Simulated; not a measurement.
## La3NiSi3: single-point calculation

System: La3NiSi3 (7 atoms in the cell).
Method: DFT, PBEsol, plane waves, PAW, Ueff = 5 eV on Ni d, no spin polarisation.

The structure derives from a Materials Project entry. Figures and captions count atoms from 1; the log counts them from 0 in places.

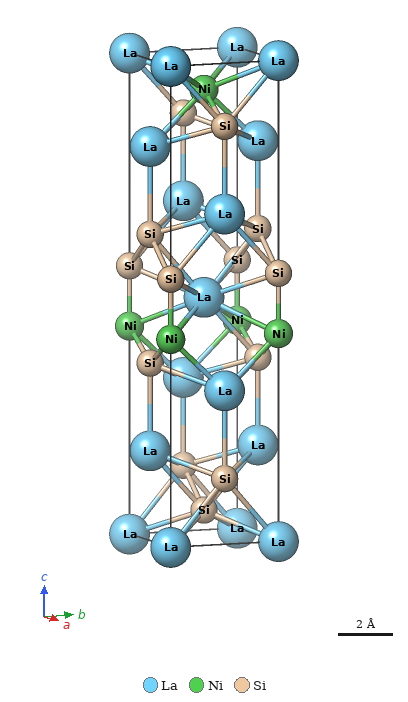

The structure (ball-and-stick view of the cell 2 times as large as that of the calculation, set on its symmetry axes, seen slightly off an axis). An atom can appear more than once, as a periodic image.

Input file
```yaml
crystal:
  lattice:
    - [-2.0198415234, 2.1648732011, 9.0248711941]
    - [2.0198415234, -2.1648732011, 9.0248711941]
    - [2.0198415234, 2.1648732011, -9.0248711941]
  atoms:
    - { symbol: La, position: [0.8134666541, 0.3134666541, 0.5] }
    - { symbol: La, position: [0.1808567292, 0.6808567292, 0.5] }
    - { symbol: La, position: [0.0004721891, 0.0004721891, 0.0] }
    - { symbol: Ni, position: [0.5679582201, 0.5679582201, 0.0] }
    - { symbol: Si, position: [0.6310919054, 0.1310919054, 0.5] }
    - { symbol: Si, position: [0.3634686008, 0.8634686008, 0.5] }
    - { symbol: Si, position: [0.4426847012, 0.4426847012, 0.0] }
basis:
  ecutwfc: 420
kpoints:
  mp_grid: { grid: [10, 10, 10] }
hamiltonian:
  xc: pbesol
  hubbard: { sites: [{ species: Ni, l: d, u_eff: 5.0 }], double_counting: fll }
scf:
  occupations: { method: gaussian, width: 0.05 }
  n_extra_bands: 16
output:
  forces: true
  eigenvalues: true
  stress: true
```

Launched with:
```bash
dft run input.yaml --threads 8 --pin off --max-ram 14336MiB --backend cpu --events-out ev --progress --plain --runs-dir out
```

What the program printed
```
basis.fft_grid_basis auto: the FFT boxes are laid along the combinations [[1, 0, 1], [0, 1, 1], [0, 0, 1]] of the cell's own vectors, 4.330, 4.040 and 9.498 Å long. The dense box has 30×30×64 points. Along the cell's own vectors, as sized, it would have 64×64×64, 4.55 times as many. Of the 4 symmetry operations that the crystal satisfies within crystal.symmetry.tolerance (time reversal apart; of a slab, those that keep its plane) the dense box along the cell's own vectors carries 4, and the one as laid loses 3 of those. basis.fft_grid_basis: typed keeps the cell's own vectors: state it where this run's energies or levels are differenced outside the engine with another run's, or held beside a run that keeps those vectors.
La: projections on atomic orbitals take those of the free atom [Kr 4d10] 4f0 5s2 5p6 5d1 6s2, of charge +0.00 (hamiltonian.pseudopotentials.projection_atoms); the dataset's partial waves leave at most 1.9e-5 of an orbital's norm unspanned inside its sphere
Ni: projections on atomic orbitals take those of the free atom [Ne] 3s2 3p6 3d8 4s2, of charge +0.00 (hamiltonian.pseudopotentials.projection_atoms); the dataset's partial waves leave at most 1.6e-6 of an orbital's norm unspanned inside its sphere
Si: projections on atomic orbitals take those of the free atom [Ne] 3s2 3p2, of charge +0.00 (hamiltonian.pseudopotentials.projection_atoms); the dataset's partial waves leave at most 6.1e-8 of an orbital's norm unspanned inside its sphere
scf.n_extra_bands = 16 over 32 filled bands (N_el = 63.0): the run solves 48 bands
Engine: dft, aarch64-unknown-linux-gnu
Pseudopotentials: kind: paw
Pseudopotential: La, paw, valence charge 11, recommended cutoff 420 eV (normal), La.paw
Pseudopotential: Ni, paw, valence charge 18, recommended cutoff 420 eV (normal), Ni.paw
Pseudopotential: Si, paw, valence charge 4, recommended cutoff 420 eV (normal), Si.paw
Functional definition: PBEsol
  exchange = pbesol_x
  correlation = pbesol_c
Crystal: 7 atoms, lattice volume = 157.852 Å³
Basis set: ecut = 420 eV, 3067 PW (Γ), FFT grids on a1+a3, a2+a3, a3, exchange–correlation on 60×60×128 points (8 copies of the dense FFT grid, shifted against one another)
Bands: 48, of which v1, the nominal top of the filled ones, is band 32 counted from 1 (31 counted from 0)
Symmetry: 4 space group operations
Space group: Imm2 (ITA 44), of the structure as read, at distance tolerance 5.4e-5 Å
k-points: 171 of 1000 (time reversal used)
Non-local potential: La, projectors of the file, l = 0: 3, l = 1: 2, l = 2: 2, l = 3: 3
Non-local potential: Ni, projectors of the file, l = 0: 3, l = 1: 2, l = 2: 3, l = 3: 1
Non-local potential: Si, projectors of the file, l = 0: 2, l = 1: 2, l = 2: 2
PAW form: soft (Blöchl's): semilocal exchange-correlation on the pseudo side does not see the compensation charge
PAW frozen core: La, regenerated for the run's functional, and the local potential with it (the file was generated under x = pbe(κ = 0.804, μ = 0.2195149727645171), c = pbe(β = 0.06672455060314922))
PAW frozen core: Ni, regenerated for the run's functional, and the local potential with it (the file was generated under x = pbe(κ = 0.804, μ = 0.2195149727645171), c = pbe(β = 0.06672455060314922))
PAW frozen core: Si, regenerated for the run's functional, and the local potential with it (the file was generated under x = pbe(κ = 0.804, μ = 0.2195149727645171), c = pbe(β = 0.06672455060314922))
PAW one-centre angular grid: La, 590 points (default); XC on 64 Gauss nodes
PAW one-centre angular grid: Ni, 590 points (default); XC on 64 Gauss nodes
PAW one-centre angular grid: Si, 110 points (default); XC on 64 Gauss nodes
Initial density: superposition of atomic densities (chi_scale 0.1, normalization cell, long waves of neutral atoms under a Hubbard term (reshape's long-wave potential 0.29 eV rms, cloud 3.31 Å wide))
Initial wavefunctions: pseudopotential atomic-orbital guess
Functional: x = pbesol(κ = 0.804, μ = 0.12345679012345678), c = pbesol(β = 0.046)
SCF iter   1: F=—  HF=-26157.913510 eV  |F-HF|=—  |Δ(HF+E_count)|=         —  Δρ=1.56e-1  dr2=4.95e1  ethr=3.10e-3  ⟨swp⟩=6.2  Hψ=34334  notcnv=0  defer=6
preconditioner: auto → Kerker (q_TF=auto, 2.341 Å⁻¹)  [metal: Δε(μ)=0.003 eV  Ē_g=9.402 eV  σ=0.050 eV  W_gap=0.04  n_scr=42 (ndim 8)  ℏωp=20.7 eV  f_vac=0.000  D(μ)=9.37/eV (n_scr^D=84)]
SCF iter   2: F=—  HF=-26166.871250 eV  |F-HF|=—  |Δ(HF+E_count)|=    8.96e0  Δρ=2.30e-1  dr2=5.55e1  ethr=3.10e-3  ⟨swp⟩=4.1  Hψ=20543  notcnv=0  defer=1800
SCF iter   3: F=—  HF=-26159.250160 eV  |F-HF|=—  |Δ(HF+E_count)|=    7.62e0  Δρ=1.44e-1  dr2=2.41e1  ethr=3.10e-3  ⟨swp⟩=3.1  Hψ=19166  notcnv=0  defer=1807
SCF iter   4: F=—  HF=-26156.246536 eV  |F-HF|=—  |Δ(HF+E_count)|=    3.00e0  Δρ=8.53e-3  dr2=2.40e-1  ethr=3.10e-3  ⟨swp⟩=4.0  Hψ=19587  notcnv=0  defer=1811
SCF iter   5: F=—  HF=-26156.222130 eV  |F-HF|=—  |Δ(HF+E_count)|=   2.44e-2  Δρ=1.21e-2  dr2=2.20e-1  ethr=3.81e-4  ⟨swp⟩=3.0  Hψ=13703  notcnv=0  defer=1817
SCF iter   6: F=—  HF=-26156.208173 eV  |F-HF|=—  |Δ(HF+E_count)|=   1.40e-2  Δρ=3.80e-3  dr2=2.35e-2  ethr=3.49e-4  ⟨swp⟩=2.2  Hψ=7999  notcnv=0  defer=1822
SCF iter   7: F=—  HF=-26156.206192 eV  |F-HF|=—  |Δ(HF+E_count)|=   1.98e-3  Δρ=4.67e-4  dr2=4.60e-4  ethr=3.73e-5  ⟨swp⟩=2.0  Hψ=7623  notcnv=0  defer=1822
SCF iter   8: F=—  HF=-26156.206179 eV  |F-HF|=—  |Δ(HF+E_count)|=   1.32e-5  Δρ=3.42e-4  dr2=1.53e-4  ethr=7.30e-7  ⟨swp⟩=2.0  Hψ=11775  notcnv=0  defer=1822
SCF iter   9: F=—  HF=-26156.206166 eV  |F-HF|=—  |Δ(HF+E_count)|=   1.31e-5  Δρ=3.08e-5  dr2=2.14e-6  ethr=2.44e-7  ⟨swp⟩=2.0  Hψ=7541  notcnv=0  defer=1822
SCF iter  10: F=—  HF=-26156.206173 eV  |F-HF|=—  |Δ(HF+E_count)|=   7.36e-6  Δρ=2.89e-5  dr2=1.67e-6  ethr=3.40e-9  ⟨swp⟩=2.0  Hψ=13259  notcnv=0  defer=1822
SCF iter  11: F=—  HF=-26156.206173 eV  |F-HF|=—  |Δ(HF+E_count)|=   7.82e-8  Δρ=2.21e-5  dr2=7.62e-7  ethr=2.66e-9  ⟨swp⟩=1.0  Hψ=6386  notcnv=0  defer=1822
SCF iter  12: F=-26156.206173 eV  HF=-26156.206173 eV  |F-HF|=7.94e-9  |Δ(HF+E_count)|=   5.69e-8  Δρ=1.54e-6  dr2=1.01e-8  ethr=1.59e-10  ⟨swp⟩=15.0  Hψ=57336  notcnv=0
SCF 1 converged in 12 iterations: F = -26156.206173 eV  dr2 = 1.01e-8
  greatest PAW one-centre occupation: 1.002 electrons in one spin orbital (limit 2), on the Ni atom at site 3 (counted from 0), in its partial waves of l = 1
```

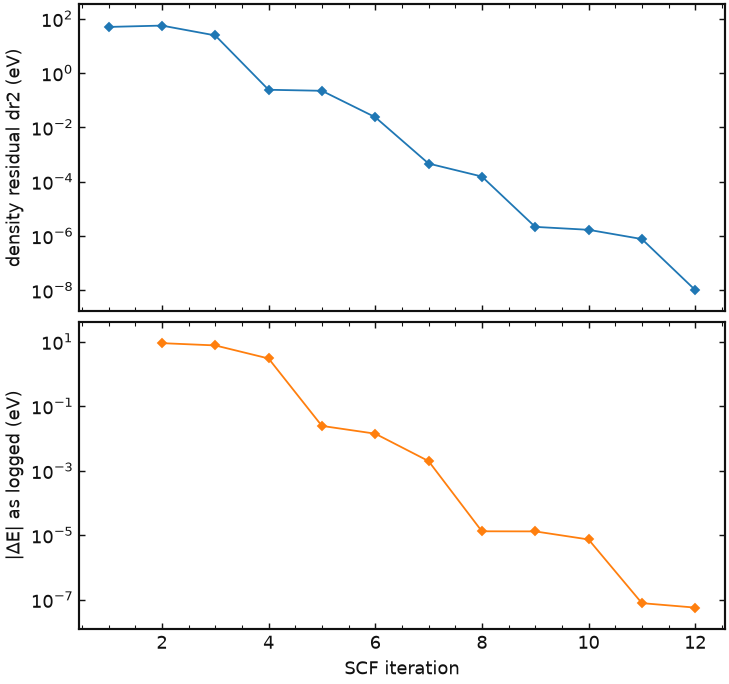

Convergence of the self-consistent field: density residual dr2 and size of the energy change against the SCF iteration. The residual falls almost steadily, with no more than small rises.

```
SCF converged after 12 iterations
Free energy (F): -26156.206173 eV
Harris-Foulkes:  -26156.206173 eV  (|F-HF|=7.94e-9)
Internal energy: -26156.199668 eV  (E = F + TS)
E sigma→0 (E₀):  -26156.202920 eV
Entropy (-TS):   -0.006505 eV (-0.929 meV/atom)
Fermi energy:    11.466904 eV
--- Per-component energies (eV) ---
  E_band       = -428.539646
  E_kinetic    = 991.410391
  E_local      = -7081.048434  (includes V_loc(G=0)·N_el)
  E_nonlocal   = 1012.242081
  E_hartree    = 3051.258864
  E_xc         = -667.430115
  E_vxc        = -696.567309  (∫ρ·V_xc dr)
  E_hubbard    = 2.165429  (on-site DFT+U / exact-exchange correction)
  E_vhub       = -18.264565  (the Hubbard potential's part of the band-sum identity)
  E_paw        = -19084.692131  (= ΣΔE_a)
  E_vpaw       = -738.838004  (= ΣTr[D̂ρ^β])
  E_aug_tail   = 0.000504  (compensation charges beyond the density's cutoff)
  E_ewald      = -4380.906756
  E_core_change = 0.800499  (= ΣΔE_core)
  E_smearing   = -0.006505  (= −TS)
  E_closure    = -0.000000  (closes the sum)
  Σ components = -26156.206173   (vs F -26156.206173, Δ=0.00e0)
--- Forces (eV/Å), atoms counted from 1 ---
  atom   1  La     0.00000000     0.00000000    -0.00094525
  atom   2  La     0.00000000     0.00000000     0.07784919
  atom   3  La     0.00000000     0.00000000    -0.01734552
  atom   4  Ni     0.00000000     0.00000000    -0.12036727
  atom   5  Si     0.00000000     0.00000000     0.04970284
  atom   6  Si     0.00000000     0.00000000     0.01158056
  atom   7  Si     0.00000000     0.00000000    -0.00044838
  max |Σ_I F_I| component: 2.62e-5 eV/Å
--- Stress (GPa, compression-positive) ---
        0.051759       0.000000       0.000000
        0.000000       0.329045       0.000000
        0.000000       0.000000       0.178390
  P = ⅓ Tr σ = 0.1864 GPa (1.864 kbar)
--- Band table (eV; the first three rows and the last of 171) ---
  k-point 0: bands = ["-89.5956", "-50.2829", "-50.1541", "-50.1270", "-20.9346", "-20.7206", "-20.6714", "-4.9364", "-4.8733", "-4.7387", "-4.5648", "-4.4282", "-4.3272", "-4.2967", "-4.1814", "-4.1499", "1.7779", "3.9329", "5.5318", "7.9912", "8.4232", "8.5514", "8.6555", "8.8466", "8.9071", "9.3036", "9.6320", "10.1682", "10.9708", "11.0048", "11.2057", "11.7988", "11.8769", "12.6201", "12.8699", "12.9510", "13.0887", "13.3760", "13.4313", "13.4610", "13.5445", "13.5700", "13.6916", "13.7106", "13.7340", "13.8507", "13.8727", "14.0387"]
  k-point 1: bands = ["-89.5956", "-50.2829", "-50.1541", "-50.1270", "-20.9273", "-20.7181", "-20.6685", "-4.9538", "-4.9026", "-4.7406", "-4.5549", "-4.4667", "-4.3534", "-4.3238", "-4.2073", "-4.1892", "1.9512", "4.0437", "5.6606", "7.9662", "8.2917", "8.4934", "8.7292", "8.7778", "8.9410", "8.9530", "9.5659", "10.5252", "10.6792", "11.1182", "11.3438", "11.6245", "11.8816", "12.1148", "12.6049", "12.9435", "13.0888", "13.3512", "13.4599", "13.4975", "13.5771", "13.6154", "13.7153", "13.7367", "13.7458", "13.8589", "13.8973", "14.0002"]
  k-point 2: bands = ["-89.5956", "-50.2829", "-50.1542", "-50.1270", "-20.9093", "-20.7110", "-20.6609", "-4.9819", "-4.9361", "-4.8166", "-4.5842", "-4.5061", "-4.4243", "-4.3722", "-4.3110", "-4.2275", "2.3578", "4.3005", "5.6778", "7.6947", "8.3479", "8.4641", "8.5211", "8.7425", "8.8973", "9.0916", "9.3037", "10.4029", "10.5709", "10.8540", "11.1881", "11.3243", "11.5640", "12.1172", "12.8289", "13.1071", "13.2525", "13.4074", "13.4963", "13.5437", "13.5706", "13.6750", "13.6985", "13.7783", "13.7894", "13.8722", "13.9329", "13.9637"]
  k-point 170: bands = ["-89.5956", "-50.2829", "-50.1541", "-50.1270", "-20.9324", "-20.7315", "-20.6627", "-5.0984", "-4.7465", "-4.5810", "-4.5310", "-4.3881", "-4.3731", "-4.3292", "-4.2697", "-4.1914", "1.8749", "3.7568", "5.5661", "8.0214", "8.4003", "8.6654", "8.6818", "8.9073", "9.0788", "9.3538", "9.6013", "10.0570", "10.7720", "11.0244", "11.0341", "11.7410", "11.9925", "12.5220", "12.9067", "13.0763", "13.0931", "13.1601", "13.2483", "13.4264", "13.5045", "13.5446", "13.7084", "13.7157", "13.9107", "13.9156", "13.9263", "13.9540"]
Occupation matrices written to [file]
```

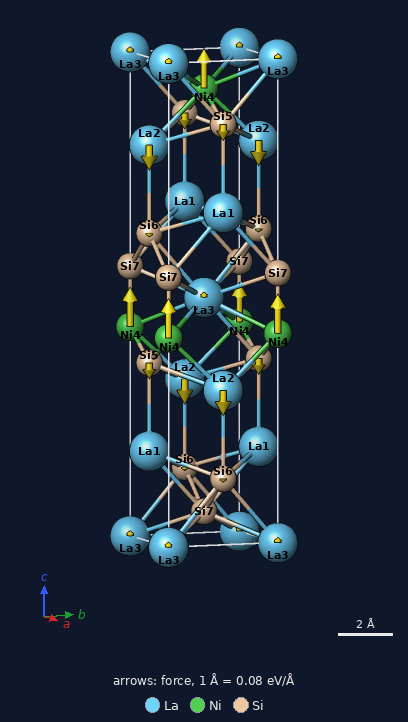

Forces on the atoms as yellow arrows (ball-and-stick view of the cell 2 times as large as that of the calculation, set on its symmetry axes, seen slightly off an axis; atoms are numbered from 1 in the order of the input). The largest act on Ni4 (0.12 eV/Å); La2 (0.08 eV/Å); Si5 (0.05 eV/Å). The geometry is not a stationary point of this energy.

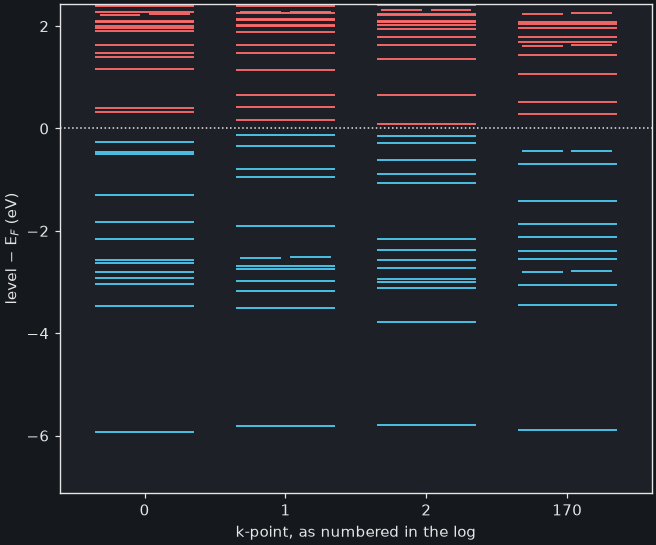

Kohn–Sham levels near the Fermi level (dotted) at the few k-points that the log prints; levels within 0.02 eV of each other stand side by side. The system is metallic on the full mesh.

Summary

```tsv
quantity	value
outcome	converged
space group (tolerance 0.01 Å)	Imm2 (44)
electrons treated	63
free energy	−26156.2062 eV
Fermi energy	11.467 eV
gap on the k-point mesh	none (metallic)
pressure	0.19 GPa
largest force (length of the vector)	0.120 eV/Å
hardware	8 threads of Arm Neoverse V2, 24 GiB of memory available, shared host
wall time	28 s (CPU time 3.6 min)
peak memory	2.3 GiB
```

Settings chosen away from the usual ones: scf.n_extra_bands set to 16; hamiltonian.hubbard set to {"sites": [{"species": "Ni", "l": "d", "u_eff": 5.0}], "double_counting": "fll"}. The run has no spin polarisation, so a magnetic state may lie lower.
